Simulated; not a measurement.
# The band structure of SrH₂O₂

A single layer of SrH₂O₂ with a hexagonal cell, 2.9 Å from its lowest to its highest nuclei, a = 4.162 Å in the plane. The plot shows bands computed with PBE (a plane-wave cutoff of 420 eV and 7 × 7 × 1 k-points). Zero is the top of the valence band.

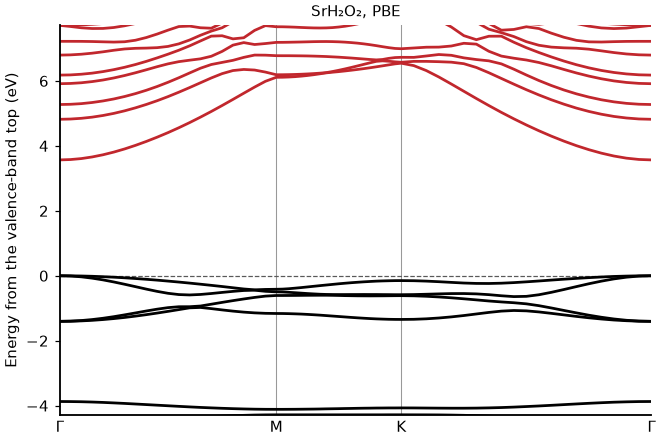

Both band edges lie at Γ on this path. The smallest gap on the path, 3.57 eV, is a vertical one to within 0.01 eV. The uppermost set of filled bands, four in number, spans 1.4 eV on these lines. A gap of 2.5 eV parts them from the next set. PBE as a rule gives too small a gap, so the measured one is probably larger.

```
point  highest filled (eV)  lowest empty (eV)  difference (eV)
    Γ                 0.00               3.57             3.57
    M                −0.42               6.11             6.53
    K                −0.15               6.55             6.70
```

Measured cost: 5.8 s on 4 threads of Intel Xeon Platinum 8488C (Sapphire Rapids), shared host (SCF and bands, PBE, SrH2O2, 5 atoms, k-mesh 7×7×1, cutoff 420 eV).
